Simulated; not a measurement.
# V_S in K2S (Fm-3m): charge-transition levels and formation energies

Aim: at which Fermi levels does V_S in K2S (Fm-3m) change its charge? The model is a cell of 24 host atoms with 1 S taken out.

Calculated with an electronic-structure code; place-levels on HSE06 runs: charge-transition levels and formation energies with image-charge correction and potential alignment at the atomic sites.

In doubt: a hybrid run on one k-point (in some of the runs), which bears on gaps, levels and energies.

**1. Set-up**

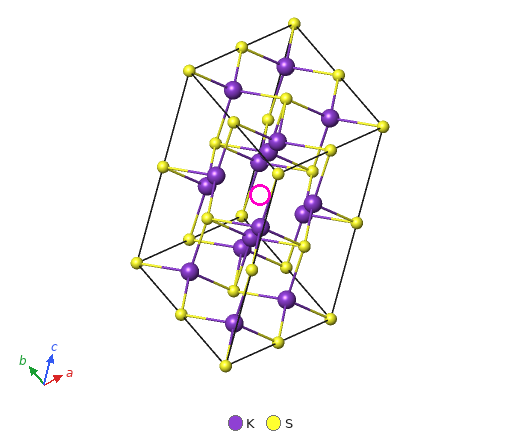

Start, viewed from a free direction; potassium purple, sulfur yellow. A ring marks the centre wherever it is empty. Some periodic images of atoms are drawn too.

The cell holds 23 atoms: 16 K and 7 S. Cell: a = 10.553 Å, b = 10.553 Å, c = 10.553 Å, α = 60.0°, β = 60.0°, γ = 60.0°. It derives from K2S (space group Fm-3m). Nearest the centre at fractional (0.500, 0.500, 0.500): K7 at 3.23 Å, K13 at 3.23 Å, K23 at 3.23 Å, K11 at 3.23 Å, K4 at 3.23 Å, K17 at 3.23 Å, K20 at 3.23 Å, K1 at 3.23 Å.

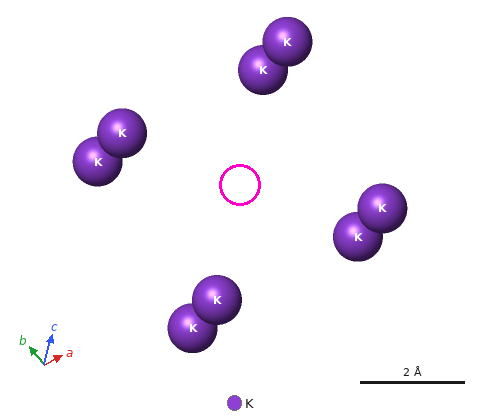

The atoms within 5 Å of the centre. A ring marks the centre wherever it is empty. Bonds to atoms that aren't drawn are left out.

Structure file:

```xyz
23
Lattice="0.0000 7.4621 7.4621 7.4621 0.0000 7.4621 7.4621 7.4621 0.0000" Properties=species:S:1:pos:R:3 pbc="T T T"
K     5.5966    5.5966    5.5966
K     1.8655    1.8655    1.8655
S     0.0000    0.0000    0.0000
K     9.3276    9.3276    5.5966
K     5.5966    5.5966    1.8655
S     3.7310    3.7310    0.0000
K     9.3276    5.5966    9.3276
K     5.5966    1.8655    5.5966
S     3.7310    0.0000    3.7310
K    13.0586    9.3276    9.3276
K     9.3276    5.5966    5.5966
S     7.4621    3.7310    3.7310
K     5.5966    9.3276    9.3276
K     1.8655    5.5966    5.5966
S     0.0000    3.7310    3.7310
K     9.3276   13.0586    9.3276
K     5.5966    9.3276    5.5966
S     3.7310    7.4621    3.7310
K     9.3276    9.3276   13.0586
K     5.5966    5.5966    9.3276
S     3.7310    3.7310    7.4621
K    13.0586   13.0586   13.0586
K     9.3276    9.3276    9.3276
```

The host's dielectric constants go in as inputs: 3.16 for the electrons alone, 6.15 with the ions, from a response run on this crystal (DFPT, PBEsol) at that run's own cell.

The cell's shortest repeat is 10.6 Å.

**2. What was run first**

A transition level is the Fermi level at which two charge states cost the same, so each charge needs its own total energy.

The cell holds 1 electron fewer than the neutral one, with a uniform background that keeps it neutral on the whole. The electron count is odd, so at least one spin is unpaired; this run locks the moment at 1 μB.

One of the inputs; charge, spin and start change from state to state.

File qp1_M1.ideal/input.yaml:

```yaml
crystal:
  lattice:
    - [0.0, 3.7310379, 3.7310379]
    - [3.7310379, 0.0, 3.7310379]
    - [3.7310379, 3.7310379, 0.0]
  atoms:
    - { symbol: K, position: [0.75, 0.75, 0.75] }
    - { symbol: K, position: [0.25, 0.25, 0.25] }
    - { symbol: S, position: [0.0, 0.0, 0.0] }
  supercell: [2, 2, 2]
  defects: [{ vacancy: 23 }]
total_charge: 1
basis:
  ecutwfc: 420
  xc_grid: 2
hamiltonian:
  xc: pbe
kpoints:
  mp_grid: { grid: [1, 1, 1] }
magnetization:
  spin_polarized: true
  initial_magnetization: 1
  spin_locking: { lock_magnetization: hard }
scf:
  occupations: { method: fermi_dirac, width: 0.01 }
  max_iter: 100
output:
  forces: true
  charged_corrections:
    epsilon: 3.16
    static_epsilon: 6.15
    defect_position: [0.5, 0.5, 0.5]
  eigenvalues: true
checkpoint:
  write: "../qp1_M1.ideal.run"
  compress: false
  write_wavefunctions: false
  write_every: 100000
```

Command:

```bash
> dft run input.yaml --threads 4 --pin off --max-ram 9420MiB --backend cpu --events-out ev --progress --plain --runs-dir out
```

Exact exchange opens the gap and lessens the self-interaction that spreads bound carriers; this run is a single point, since a relaxation would cost many times more.

The run of this state that the levels use, under HSE06:

File qp1_M1.hyb/input.yaml:

```yaml
crystal:
  checkpoint: "../qp1_M1.relax.run"
  host: checkpoint
total_charge: 1
basis:
  ecutwfc: 420
  xc_grid: 2
hamiltonian:
  xc: hse06
kpoints:
  mp_grid: { grid: [1, 1, 1] }
magnetization:
  spin_polarized: true
  initial_magnetization: 1
  spin_locking: { lock_magnetization: hard }
scf:
  occupations: { method: fermi_dirac, width: 0.01 }
  max_iter: 100
output:
  forces: true
  charged_corrections:
    epsilon: 3.16
    static_epsilon: 6.15
    defect_position: [0.5, 0.5, 0.5]
  eigenvalues: true
  eigenstates: { localisation: true }
  populations: true
  efg: {}
  write_density: true
  write_potential: true
  volumetric_format: npy
checkpoint:
  read: "../qp1_M1.relax.run"
  write: "../qp1_M1.hyb.run"
  compress: false
  write_wavefunctions: false
  write_every: 100000
```

First single points under PBE at the zone centre alone; times on 4 threads of Arm Neoverse V1, shared host:

```csv
charge,moment (μB),occupations,outcome,time
0,0,fermi-dirac,converged,2.5 s
+1,1,fermi-dirac,converged,6.2 s
+2,0,fermi-dirac,converged,4.2 s
```

Relaxations under PBE at the zone centre alone; times on 4 threads of Arm Neoverse V1, shared host:

```csv
charge,moment (μB),occupations,outcome,steps,largest displacement against the far atoms (Å),time
0,0,fixed,converged,4,0.15,7 s
+1,1,fixed,converged,4,0.23,16 s
+2,0,fixed,not converged,-,-,13 s
+2,0,fermi-dirac,converged,4,0.39,9.4 s
```

Single points under HSE06 at the zone centre alone; times on 4 threads of Arm Neoverse V1, shared host:

```csv
charge,moment (μB),occupations,outcome,time
0,0,fermi-dirac,converged,23 s
+1,1,fermi-dirac,converged,61 s
+2,0,fermi-dirac,converged,22 s
```

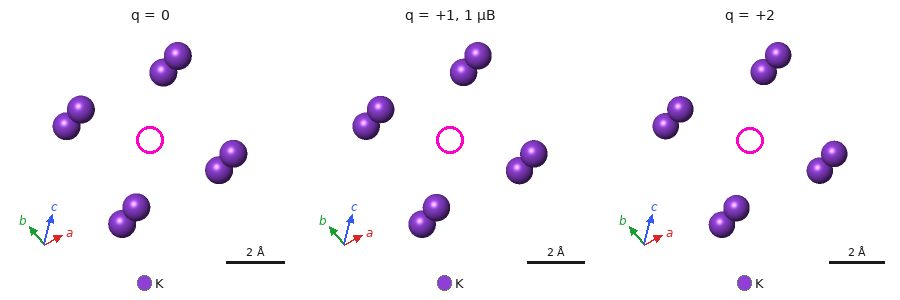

The structures near the centre after relaxation with PBE, by charge. A ring marks the centre wherever it is empty. Bonds to atoms that aren't drawn are left out.

Distances (Å) from the ideal centre to the nearest atoms after relaxation with PBE:

```csv
charge,moment (μB),1.,2.,3.,4.,5.,6.
0,0,K 3.37,K 3.37,K 3.38,K 3.38,K 3.38,K 3.38
+1,1,K 3.45,K 3.45,K 3.46,K 3.46,K 3.46,K 3.46
+2,0,K 3.61,K 3.61,K 3.61,K 3.61,K 3.61,K 3.62
```

**3. Placing the levels, PBE, the zone centre alone**

File levels.ideal.yaml:

```yaml
host:
  run: host.ideal.run
states: [q0.ideal.run, qp1_M1.ideal.run, qp2.ideal.run]
chemical_potentials:
  S:
    energy: -902.046358
    dataset: "<sha256 of the dataset>"
```

Command:

```bash
> dft place-levels levels.ideal.yaml -- --threads 4 --pin off --max-ram 9420MiB
```

Numbers of over 12 decimals in the logs are rounded to 6 here.

Log:

```text
(+2/+1) 0.000 eV above the valence edge (-1.642 eV without the band-filling correction), 2.293 eV under the conduction edge; its two readings part by 0.043 eV
(+1/0) 0.497 eV above the valence edge, 1.795 eV under the conduction edge; its two readings part by 0.025 eV
formation energy of charge +2: +2.638 eV with the Fermi level at the valence edge
formation energy of charge +1: +2.638 eV with the Fermi level at the valence edge
formation energy of charge 0: +3.135 eV with the Fermi level at the valence edge
  edges by pbe, gap 2.293 eV; the host is sampled to repeats of 10.55 Å
[... the lines on each state left out ...]
```

Run time: 0.09 s. Hardware: 4 threads of Arm Neoverse V1, shared host.

Under PBE the gap is 2.29 eV, (+2/+1) 0.00 (with band filling), (+1/0) 0.50 eV.

**4. place-levels, PBE, the zone centre alone**

levels.relax.yaml is levels.ideal.yaml with these lines changed:

```diff
-  run: host.ideal.run
-states: [q0.ideal.run, qp1_M1.ideal.run, qp2.ideal.run]
+  run: host.relax.run
+states: [q0.relax.run, qp1_M1.relax.run]
```

Command:

```bash
> dft place-levels levels.relax.yaml -- --threads 4 --pin off --max-ram 9420MiB
```

Log:

```text
(+1/0) 1.097 eV above the valence edge, 1.196 eV under the conduction edge
formation energy of charge +1: +1.865 eV with the Fermi level at the valence edge
formation energy of charge 0: +2.962 eV with the Fermi level at the valence edge
  edges by pbe, gap 2.293 eV; the host is sampled to repeats of 10.55 Å
[... the lines on each state left out ...]
```

Elapsed: 0.08 s, on 4 threads of Arm Neoverse V1, shared host.

Under PBE the gap is 2.29 eV, (+1/0) 1.10 eV.

**5. What a wrong or other choice does**

In this try the input is made faulty on purpose, to show what that does.

Another version of the file is tried.

levels.relax.try.yaml is levels.relax.yaml with these lines changed:

```diff
-  run: host.relax.run
+  run: q0.relax.run
```

Command:

```bash
> dft place-levels levels.relax.try.yaml -- --threads 4 --pin off --max-ram 9420MiB
```

Log:

```text
Error: states: the alignment at the far atoms does not stand for every charged run (states[1] (qp1_M1.relax.run): the host's input states another crystal for its own host (crystal.defects, crystal.host), or one that it stands over 0.0002 Å off (half a bond, [...]
```

Elapsed: 0.08 s, on 4 threads of Arm Neoverse V1, shared host.

The change: a defect cell named as host.

No levels were formed: the file was rejected.

**6. Levels against the band edges, PBE, one point at (¼, ¼, ¼)**

The energy is taken again at one point at (¼, ¼, ¼), on the same structure.

qp1_M1.quarter/input.yaml, as its differences from qp1_M1.hyb/input.yaml of step 2:

```diff
@@ -8,5 +8,5 @@
 hamiltonian:
-  xc: hse06
+  xc: pbe
 kpoints:
-  mp_grid: { grid: [1, 1, 1] }
+  mp_grid: { grid: [1, 1, 1], shift: [0.25, 0.25, 0.25] }
 magnetization:
@@ -33,3 +33,3 @@
   read: "../qp1_M1.relax.run"
-  write: "../qp1_M1.hyb.run"
+  write: "../qp1_M1.quarter.run"
   compress: false
```

It took 21 s on 4 threads; peak memory 1.4 GiB.

levels.quarter.yaml is levels.relax.try.yaml with these lines changed:

```diff
-  run: q0.relax.run
-states: [q0.relax.run, qp1_M1.relax.run]
+  run: host.quarter.run
+states: [q0.quarter.run, qp1_M1.quarter.run, qp2.quarter.run]
+geometry_from:
+  q0.quarter.run: q0.relax.run
+  qp1_M1.quarter.run: qp1_M1.relax.run
+  qp2.quarter.run: qp2.relax_smeared.run
```

Command:

```bash
> dft place-levels levels.quarter.yaml -- --threads 4 --pin off --max-ram 9420MiB
```

Log:

```text
(+2/+1) 0.244 eV above the valence edge, 2.063 eV under the conduction edge
(+1/0) 1.400 eV above the valence edge, 0.907 eV under the conduction edge
formation energy of charge +2: +1.783 eV with the Fermi level at the valence edge
formation energy of charge +1: +2.027 eV with the Fermi level at the valence edge
formation energy of charge 0: +3.427 eV with the Fermi level at the valence edge
  edges by pbe, gap 2.307 eV; the host is sampled to repeats of 10.55 Å
[... the lines on each state left out ...]
```

It took 0.15 s on 4 threads of Arm Neoverse V1, shared host.

Under PBE the gap is 2.31 eV, (+2/+1) 0.24, (+1/0) 1.40 eV.

**7. place-levels, PBE, a 2×2×2 shifted mesh**

The energy is taken again at a 2×2×2 shifted mesh, on the same structure.

File qp1_M1.mesh/input.yaml:

```yaml
crystal:
  checkpoint: "../qp1_M1.relax.run"
  host: checkpoint
total_charge: 1
basis:
  ecutwfc: 420
  xc_grid: 2
hamiltonian:
  xc: pbe
kpoints:
  mp_grid: { grid: [2, 2, 2], shift: [0.5, 0.5, 0.5] }
magnetization:
  spin_polarized: true
  initial_magnetization: 1
  spin_locking: { lock_magnetization: hard }
scf:
  occupations: { method: fermi_dirac, width: 0.01 }
  max_iter: 100
output:
  forces: true
  charged_corrections:
    epsilon: 3.16
    static_epsilon: 6.15
    defect_position: [0.5, 0.5, 0.5]
  eigenvalues: true
checkpoint:
  read: "../qp1_M1.relax.run"
  write: "../qp1_M1.mesh.run"
  compress: false
  write_wavefunctions: false
  write_every: 100000
```

It took 52 s on 4 threads; peak memory 2.2 GiB; 3.3 min of CPU time.

File levels.mesh.yaml:

```yaml
host:
  run: host.mesh.run
states: [q0.mesh.run, qp1_M1.mesh.run, qp2.mesh.run]
geometry_from:
  q0.mesh.run: q0.relax.run
  qp1_M1.mesh.run: qp1_M1.relax.run
  qp2.mesh.run: qp2.relax_smeared.run
chemical_potentials:
  S:
    energy: -902.046358
    dataset: "<sha256 of the dataset>"
```

Command:

```bash
> dft place-levels levels.mesh.yaml -- --threads 4 --pin off --max-ram 9420MiB
```

Log:

```text
(+2/+1) 0.441 eV above the valence edge, 1.882 eV under the conduction edge
(+1/0) 1.767 eV above the valence edge, 0.556 eV under the conduction edge
formation energy of charge +2: +1.755 eV with the Fermi level at the valence edge
formation energy of charge +1: +2.196 eV with the Fermi level at the valence edge
formation energy of charge 0: +3.963 eV with the Fermi level at the valence edge
  edges by pbe, gap 2.323 eV; the host is sampled to repeats of 21.11 Å
[... the lines on each state left out ...]
```

Run time: 0.15 s. Hardware: 4 threads.

Under PBE the gap is 2.32 eV, (+2/+1) 0.44, (+1/0) 1.77 eV; the stage before (PBE, at other k-points) gave a gap of 2.31 eV and levels within 0.37 eV of these.

**8. What a wrong or other choice does**

In this try the input is made faulty on purpose, to show what that does.

Another version of the file is tried.

levels.mesh.try.yaml is levels.mesh.yaml with these lines changed:

```diff
+defect_position:
+  qp1_M1.mesh.run: [0.8, 0.8, 0.8]
+  qp2.mesh.run: [0.8, 0.8, 0.8]
```

Command:

```bash
> dft place-levels levels.mesh.try.yaml -- --threads 4 --pin off --max-ram 9420MiB
```

Log:

```text
Error: states: the alignment at the far atoms does not stand for every charged run (states[1] (qp1_M1.mesh.run): no potential alignment: what the cell's atoms and the host's sites leave over but for strayed atoms and the sites that these left (strays [...]
```

The job ended after 0.14 s (4 threads of Arm Neoverse V1, shared host).

The change: the charge placed away from the defect.

The command refused this file.

**9. place-levels, PBE, a 2×2×2 Γ-centred mesh**

The energy is taken again at a 2×2×2 Γ-centred mesh, on the same structure.

qp1_M1.mesh0/input.yaml, as its differences from qp1_M1.mesh/input.yaml of step 7:

```diff
@@ -10,3 +10,3 @@
 kpoints:
-  mp_grid: { grid: [2, 2, 2], shift: [0.5, 0.5, 0.5] }
+  mp_grid: { grid: [2, 2, 2] }
 magnetization:
@@ -27,3 +27,3 @@
   read: "../qp1_M1.relax.run"
-  write: "../qp1_M1.mesh.run"
+  write: "../qp1_M1.mesh0.run"
   compress: false
```

Elapsed: 40 s, on 4 threads; peak memory 2.7 GiB; 2.5 min of CPU time.

File levels.mesh0.yaml:

```yaml
host:
  run: host.mesh0.run
states: [q0.mesh0.run, qp1_M1.mesh0.run, qp2.mesh0.run]
geometry_from:
  q0.mesh0.run: q0.relax.run
  qp1_M1.mesh0.run: qp1_M1.relax.run
  qp2.mesh0.run: qp2.relax_smeared.run
chemical_potentials:
  S:
    energy: -902.046358
    dataset: "<sha256 of the dataset>"
```

Command:

```bash
> dft place-levels levels.mesh0.yaml -- --threads 4 --pin off --max-ram 9420MiB
```

Log:

```text
(+2/+1) 0.444 eV above the valence edge, 1.879 eV under the conduction edge
(+1/0) 1.803 eV above the valence edge, 0.520 eV under the conduction edge
formation energy of charge +2: +1.757 eV with the Fermi level at the valence edge
formation energy of charge +1: +2.201 eV with the Fermi level at the valence edge
formation energy of charge 0: +4.004 eV with the Fermi level at the valence edge
  edges by pbe, gap 2.323 eV; the host is sampled to repeats of 21.11 Å
[... the lines on each state left out ...]
```

Wall time 0.15 s (4 threads).

Under PBE the gap is 2.32 eV, (+2/+1) 0.44, (+1/0) 1.80 eV.

**10. Placing the levels, PBE, a 3×3×3 Γ-centred mesh**

The energy is taken again at a 3×3×3 Γ-centred mesh, on the same structure.

qp1_M1.mesh3/input.yaml, as its differences from qp1_M1.mesh0/input.yaml of step 9:

```diff
@@ -10,3 +10,3 @@
 kpoints:
-  mp_grid: { grid: [2, 2, 2] }
+  mp_grid: { grid: [3, 3, 3] }
 magnetization:
@@ -27,3 +27,3 @@
   read: "../qp1_M1.relax.run"
-  write: "../qp1_M1.mesh0.run"
+  write: "../qp1_M1.mesh3.run"
   compress: false
```

The job ended after 2.8 min (4 threads; peak memory 3.2 GiB; 11 min of CPU time).

File levels.mesh3.yaml:

```yaml
host:
  run: host.mesh3.run
states: [q0.mesh3.run, qp1_M1.mesh3.run, qp2.mesh3.run]
geometry_from:
  q0.mesh3.run: q0.relax.run
  qp1_M1.mesh3.run: qp1_M1.relax.run
  qp2.mesh3.run: qp2.relax_smeared.run
chemical_potentials:
  S:
    energy: -902.046358
    dataset: "<sha256 of the dataset>"
```

Command:

```bash
> dft place-levels levels.mesh3.yaml -- --threads 4 --pin off --max-ram 9420MiB
```

Log:

```text
(+2/+1) 0.440 eV above the valence edge, 1.883 eV under the conduction edge
(+1/0) 1.764 eV above the valence edge, 0.559 eV under the conduction edge
formation energy of charge +2: +1.755 eV with the Fermi level at the valence edge
formation energy of charge +1: +2.195 eV with the Fermi level at the valence edge
formation energy of charge 0: +3.960 eV with the Fermi level at the valence edge
  edges by pbe, gap 2.323 eV; the host is sampled to repeats of 31.66 Å
[... the lines on each state left out ...]
```

Wall time 0.16 s (4 threads).

Under PBE the gap is 2.32 eV, (+2/+1) 0.44, (+1/0) 1.76 eV; the stage before (PBE, at other k-points) gave a gap of 2.32 eV and levels within 0.04 eV of these.

**11. A changed set-up**

A choice is tested by changing it alone.

levels.mesh3.try.yaml is levels.mesh3.yaml with these lines changed:

```diff
+epsilon: 500.0
+static_epsilon: 500.0
```

Command:

```bash
> dft place-levels levels.mesh3.try.yaml -- --threads 4 --pin off --max-ram 9420MiB
```

Log:

```text
(+2/+1) 1.157 eV above the valence edge, 1.166 eV under the conduction edge
(+1/0) 2.004 eV above the valence edge, 0.320 eV under the conduction edge
formation energy of charge +2: +0.799 eV with the Fermi level at the valence edge
formation energy of charge +1: +1.956 eV with the Fermi level at the valence edge
formation energy of charge 0: +3.960 eV with the Fermi level at the valence edge
  edges by pbe, gap 2.323 eV; the host is sampled to repeats of 31.66 Å
[... the lines on each state left out ...]
```

It took 0.16 s on 4 threads of Arm Neoverse V1, shared host.

The change: a very large dielectric constant, which removes the point-charge term and changes the alignment.

Levels in eV above the valence top; the changed ones are not the defect's:

```csv
,gap (eV),(+2/+1),(+1/0)
changed,2.32,1.16,2.00
as set up,2.32,0.44,1.76
```

The largest shift is 0.72 eV.

[end of part 1 of 2]

[Logs are printed without paths, hosts, clocks, repeated set-up lines and the standing remarks that a program may print on its own settings, such as how far it seeks lower states.]

[Hosts, paths, dates, database ids (printed as entryN), source tags and the programs' standing remarks are cut or masked in the printed files.]

[Where a table of states has a column of steps, it counts the stored structures, which are thinned; the runs took as many ionic steps or more.]

[A defect's name tells the site on which it was built; relaxed atoms can leave that site.]

[For some hosts the program warned that the k-mesh of the response run may be too coarse for force constants and the static dielectric constant; such warnings are not shown here.]
